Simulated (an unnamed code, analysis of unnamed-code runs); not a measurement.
# V_Si-P_Si in Si (Fd-3m), charge 0, part 2 of 2

Aim: the structure, spin and electronic states of V_Si-P_Si in Si (Fd-3m) with charge 0. The model is a cell of 216 host atoms with 1 site emptied and 1 P put on a site of the host.

unnamed code; plane-wave PAW DFT, LDA; relaxation and single points of a defect supercell.

So far: Starting point; Relaxing the atoms, LDA.

### Step 3. Levels and charges at this geometry

Level of this step: plane-wave PAW DFT, LDA; single point of a neutral defect supercell on the structure relaxed with LDA (unnamed code).

This run also reports how far each state near the gap is spread, and the spin density at the nuclei.

File q0_M1.point/input.yaml:

```yaml
crystal:
  checkpoint: "../q0_M1.relax_smeared.run"
  host: checkpoint
basis:
  ecutwfc: 420
  xc_grid: 2
hamiltonian:
  xc: lda
kpoints:
  mp_grid: { grid: [1, 1, 1] }
magnetization:
  spin_polarized: true
  initial_magnetization: 1
  spin_locking: { lock_magnetization: hard }
scf:
  occupations: { method: fermi_dirac, width: 0.01 }
  max_iter: 60
output:
  forces: true
  eigenvalues: true
  charged_corrections:
    epsilon: 13.23
    static_epsilon: 13.23
    defect_position: [0.416667, 0.416667, 0.416667]
  eigenstates: { localisation: true }
  populations: true
  efg: {}
checkpoint:
  write: "../q0_M1.point.run"
  compress: false
  write_wavefunctions: false
  write_every: 100000
```

The run is started by

```sh
> dft run input.yaml --threads 4 --pin off --max-ram 18841MiB --backend cpu --events-out ev --progress --plain --runs-dir out
```

Numbers of over 12 decimals in the logs are rounded to 6 here.

The program printed:

```text
[...]
crystal.checkpoint: the structure is that of <dir>, a `relax` run, at its step 11: its result, under lda at a charge of 0 e; 215 atoms read, 0 with a starting moment; no density is read with it (checkpoint.read); crystal.structure_sha256 for this input is
[...]
Crystal: 215 atoms, lattice volume = 4256.168 Å³
Basis set: ecut = 420 eV, 83119 PW (Γ), exchange–correlation on 240×240×240 points (8 copies of the dense FFT grid, shifted against one another)
Bands: 646, of which v1, the nominal top of the filled ones, is band 431 counted from 1 (430 counted from 0)
Symmetry: 1 space group operations
[...]
k-points: 1
[...]
Starting moments: Σ|m| = 1 μB on 215 of 215 sites
[...]
SCF iter   1: F=—  HF=-131000.114643 eV  |F-HF|=—  |Δ(HF+E_count)|=         —  Δρ=2.36e-2 (↑2.36e-2 ↓2.36e-2)  dr2=9.13e1  dr2_m=2.89e-2  M=1.000 μB ∫|m|=1.004 μB  β_m=0.30  ethr=3.10e-3  ⟨swp⟩=9.0  Hψ=7936  notcnv=0  defer=112
[...]
SCF iter  10: F=-130970.781515 eV  HF=-130970.781515 eV  |F-HF|=5.28e-9  |Δ(HF+E_count)|=   7.41e-8  Δρ=2.14e-7 (↑2.14e-7 ↓2.12e-7)  dr2=1.55e-8  dr2_m=3.04e-11  M=1.000 μB ∫|m|=1.089 μB  ethr=1.16e-11  ⟨swp⟩=16.5  Hψ=9229  notcnv=0
SCF 1 converged in 10 iterations: F = -130970.781515 eV  dr2 = 1.55e-8
[...]
SCF converged after 10 iterations
Stability checked in part: among states of this total moment the steps that led to this state did not find it unstable. No probe was made; neither looks for a lower state of another moment (fixed_total_moment; see scf.lower_state_search)
Magnetization: 1.0000 μB (431.0000 up, 430.0000 down)
Absolute magnetization: 1.0917 μB (∫|ρ↑−ρ↓|, with the PAW one-centre terms)
[...]
Per-site moments (μB) at R_I (Å): [(0.000992195, 0.963680), (0.000366477, 0.962869), (0.000357624, 0.962843), [... 212 left out ...]
Free energy (F): -130970.781515 eV
[...]
Internal energy: -130970.781515 eV  (E = F + TS)
E sigma→0 (E₀):  -130970.781515 eV
Entropy (-TS):   -0.000000 eV (-0.000 meV/atom)
Fermi energy:    6.479520 (↑ 6.565646, ↓ 6.384492) eV
[...]
--- Forces (eV/Å), atoms counted from 1 ---
  atom   1  Si    -0.00001038     0.00045253    -0.00029743
  atom   2  Si    -0.00009298     0.00034080    -0.00035051
  [... 36 atoms left out ...]
  atom  39  Si     0.00027931    -0.00076857     0.00109931
  atom  40  Si     0.00026345     0.00182841     0.00001082
  [... 45 atoms left out ...]
  atom  86  Si    -0.00006013     0.00103538     0.00022886
  [... 1 atom left out ...]
  atom  88  Si     0.00062584    -0.00042377     0.00005534
  [... 13 atoms left out ...]
  atom 102  Si     0.00054648     0.00030554    -0.00017376
  atom 103  Si    -0.00047146    -0.00099443     0.00082106
  [... 1 atom left out ...]
  atom 105  P     -0.00004620     0.00079779     0.00193465
  atom 106  Si    -0.00008923     0.00006922    -0.00315991
  atom 107  Si     0.00010956    -0.00003513     0.00236763
  atom 108  Si    -0.00111519     0.00042574     0.00024561
  [... 107 atoms left out ...]
  max |Σ_I F_I| component: 5.26e-7 eV/Å
--- PAW observables at the nuclei: V_zz in 10²¹ V/m², potentials from the cell's mean, atoms counted from 1 ---
  [... 76 lines on atoms farther from the defect left out ...]
  atom  39  Si V_zz =    +0.658063   η = 0.7147   by run symmetry: allowed
            electrostatic potential = -1358.907144 V   contact ρ = 12692.339304 e/Å³   contact ρ_s (e/Å³): all electrons +0.183795, valence +0.189509
  atom  40  Si V_zz =    +1.808807   η = 0.6205   by run symmetry: allowed
[...]
atom  86  Si V_zz =    +0.664102   η = 0.7215   by run symmetry: allowed
[...]
atom  88  Si V_zz =    +1.812533   η = 0.6235   by run symmetry: allowed
[...]
atom 102  Si V_zz =    +0.794743   η = 0.4003   by run symmetry: allowed
[...]
atom 103  Si V_zz =    +0.782193   η = 0.4185   by run symmetry: allowed
[...]
atom 105  P  V_zz =    -6.245552   η = 0.0300   by run symmetry: allowed
[...]
atom 106  Si V_zz =    +2.978916   η = 0.7491   by run symmetry: allowed
[...]
atom 107  Si V_zz =    +2.977224   η = 0.7432   by run symmetry: allowed
[...]
atom 108  Si V_zz =    +2.241788   η = 0.3182   by run symmetry: allowed
[...]
--- Band table (eV) ---
[...]
--- Löwdin populations: 215 sites ---
  site symbol       q [e]    m [muB]
     0     Si      3.9629     0.0022
     1     Si      3.9631     0.0006
  [... 36 atoms left out ...]
    38     Si      3.9703     0.0395
    39     Si      3.9532     0.0102
  [... 45 atoms left out ...]
    85     Si      3.9704     0.0400
  [... 1 atom left out ...]
    87     Si      3.9533     0.0110
  [... 13 atoms left out ...]
   101     Si      3.9526     0.0093
   102     Si      3.9527     0.0097
  [... 1 atom left out ...]
   104      P      5.1191     0.0069
   105     Si      3.9628     0.0256
   106     Si      3.9627     0.0235
   107     Si      4.0537     0.3662
  [... 107 atoms left out ...]
  spilling = 0.009142 (of n_electrons = 861.000000)
```

Elapsed: 5.1 min, on 4 threads of Arm Neoverse V2, shared host; peak memory 11 GiB; 20 min of CPU time.

States next to the filling edge at the first k-point, on the run's own zero (eigenstates.tsv). The participation number counts the atoms that a state is spread over, of 215; bands count from 0.

```tsv
spin	band	energy (eV)	occupation	participation	largest share on	share
down	424	5.652	1.00	148.9	Si110	0.02
down	425	5.695	1.00	122.0	Si112	0.02
down	426	5.740	1.00	65.4	P105	0.10
down	427	6.073	1.00	130.6	Si108	0.05
down	428	6.096	1.00	181.8	Si107	0.02
down	429	6.219	1.00	191.2	P105	0.02
down	430	6.550	0.00	17.9	Si108	0.21
down	431	6.738	0.00	75.7	Si107	0.06
down	432	6.744	0.00	188.2	Si108	0.01
down	433	6.754	0.00	198.0	Si31	0.01
down	434	6.764	0.00	199.5	Si27	0.01
up	425	5.688	1.00	124.3	Si112	0.02
up	426	5.732	1.00	66.2	P105	0.10
up	427	6.029	1.00	77.9	Si108	0.09
up	428	6.092	1.00	180.3	Si107	0.02
up	429	6.214	1.00	192.6	P105	0.02
up	430	6.409	1.00	24.0	Si108	0.18
up	431	6.727	0.00	59.4	Si107	0.07
up	432	6.736	0.00	177.9	Si106	0.01
up	433	6.748	0.00	194.9	Si16	0.01
up	434	6.761	0.00	200.8	P105	0.01
up	435	6.770	0.00	192.2	Si70	0.01
```

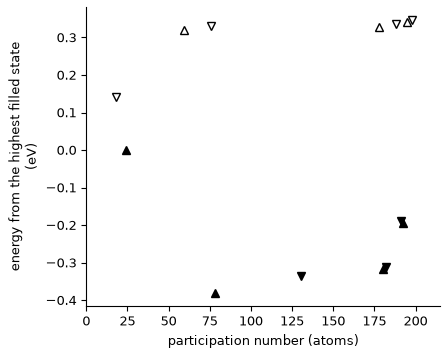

States next to the filling edge at the first k-point: energy against spread. Filled marks are occupied, open marks empty; triangles up and down are the spins.

Under LDA at the zone centre alone, the highest filled state is spin up, spread over 24 of 215 atoms, and the lowest empty one, 0.14 eV above it, is spin down, spread over 18 of 215 atoms.

Valence electrons by atom (Löwdin), nearest atoms first, with the excess over far atoms of the same element, which can also hold differences between inequivalent host sites (the log counts sites from 0):

```tsv
atom	distance from the centre (Å)	electrons	excess
Si107	1.89	3.963	0.000
Si106	1.90	3.963	0.000
Si108	2.18	4.054	0.090
P105	2.26	5.119	-
Si88	3.52	3.953	-0.010
Si40	3.52	3.953	-0.010
Si86	3.71	3.970	0.007
Si39	3.72	3.970	0.007
```

The largest moments in the atoms' spheres: Si108 0.13, Si86 0.02, Si39 0.02, Si106 0.02, Si200 0.02, Si107 0.02 μB.

Contact couplings A = (2/3) μ0 ge μB gN μN ρs / (2S h), for each element's most abundant magnetic isotope:

```tsv
atom	isotope	distance from the centre (Å)	contact spin density (e/Å³)	A (MHz)
Si108	29Si	2.18	2.13	-279.9
Si106	29Si	1.90	0.332	-43.8
Si107	29Si	1.89	0.313	-41.3
Si86	29Si	3.71	0.188	-24.8
P105	31P	2.26	0.0920	24.7
Si39	29Si	3.72	0.184	-24.2
Si122	29Si	5.86	0.141	-18.6
Si169	29Si	5.86	0.141	-18.5
Si200	29Si	5.89	0.113	-14.9
Si111	29Si	3.81	0.0754	-9.9
```

From the caveats of place-levels on the LDA run of this state at the zone centre alone, each cut to its opening words:

- charge 0 (1 μB): its only k-point is the zone centre, where a defect's energies can be off by tenths of an eV or more
- charge 0 (1 μB): its displacements don't fall off away from the defect: farther atoms stand 0.016 Å off the host's places

### Step 4. Results

```json
{"charge": "0", "total moment": "1.00 μB, locked in the input", "energy gained in the first finished relaxation of this state as set up": "4.26 eV, from the randomly displaced start", "largest displacement from the ideal sites": "0.53 Å", "atoms nearest to the centre": "Si 1.89, Si 1.90, Si 2.18, P 2.26, Si 3.52, Si 3.52 Å", "highest filled state at the first k-point": "spin up, spread over 24 of 215 atoms", "lowest empty state at the first k-point": "0.14 eV above it, spin down, spread over 18 of 215 atoms", "largest contact hyperfine coupling": "-280 MHz (29Si, Si108)"}
```

In words: At charge 0 the cell relaxes by 4.26 eV from its start (a figure that depends in part on that start) in its first finished relaxation; after the last one (LDA) atoms stand up to 0.53 Å from the ideal sites; at the first k-point the highest filled state is spread over 24 of 215 atoms and the lowest empty one lies 0.14 eV above it. place-levels (LDA) holds charge 0 at 1 μB, and puts (0/−1) at 0.38 eV above the valence top, with a gap of 0.44 eV. The energy fell by 4.264 eV from the randomly displaced start; against the sites as typed, Si107 ends farthest off, by 0.53 Å, once the mean shift is taken out. What this leaves open: LDA makes the gap too small and tends to spread out bound carriers.

[Logs are printed without paths, hosts, clocks, repeated set-up lines and the standing remarks that a program may print on its own settings, such as how far it seeks lower states.]

[Hosts, paths, dates, database ids (printed as entryN), source tags and the programs' standing remarks are cut or masked in the printed files.]

[A defect's name tells the site on which it was built; relaxed atoms can leave that site.]

[For some hosts the program warned that the k-mesh of the response run may be too coarse for force constants and the static dielectric constant; such warnings are not shown here.]
